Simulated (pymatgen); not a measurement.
# Cr₂O₃: X-ray and neutron lines compared

Cr₂O₃, cubic, space group Ia3̄ (No. 206), with a = 9.282 Å (computed by DFT). The two patterns below are simulations from the same structure, for Cu Kα radiation (1.5418 Å) and neutrons of 1.594 Å (without magnetic scattering). The axis Q = 4π sin θ/λ doesn’t depend on the wavelength, so lines of the same planes stand at the same place.

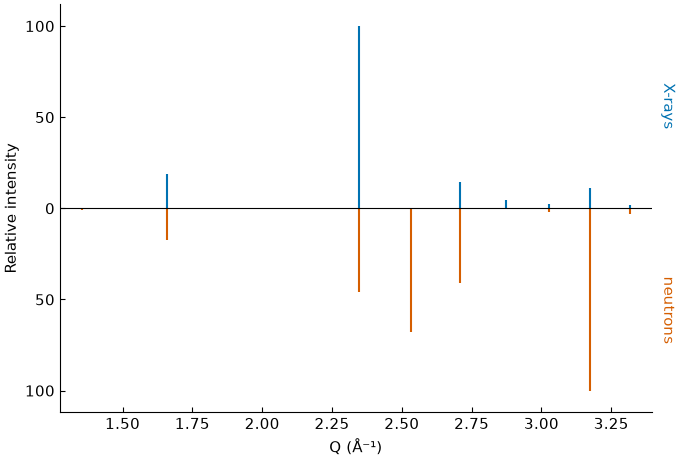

In the range that both cover, (222) (d = 2.680 Å) is the strongest line with X-rays and (332) (d = 1.979 Å) with neutrons. (332) goes from 11 % with X-rays to 100 % with neutrons. (222) goes from 100 % with X-rays to 46 % with neutrons. X-rays scatter from electrons, so Cr with 24 of them outweighs O with 8, and the atoms' scattering falls off towards high Q. Neutrons scatter from nuclei, without such a fall-off, and with scattering lengths that have nothing to do with the number of electrons: 3.6 fm for Cr and 5.8 fm for O. Both patterns are scaled to their strongest line in the range shown; lines under about 1 % are missing. This is not the usual form of Cr₂O₃, which has the space group R3̄c.

What the underlying runs cost (pymatgen, Cr2O3), all on 1 thread of Arm Neoverse V2, shared host:

| run | wall time |
| --- | --- |
| X-ray powder pattern | 1.3 s |
| neutron powder pattern | 1.4 s |
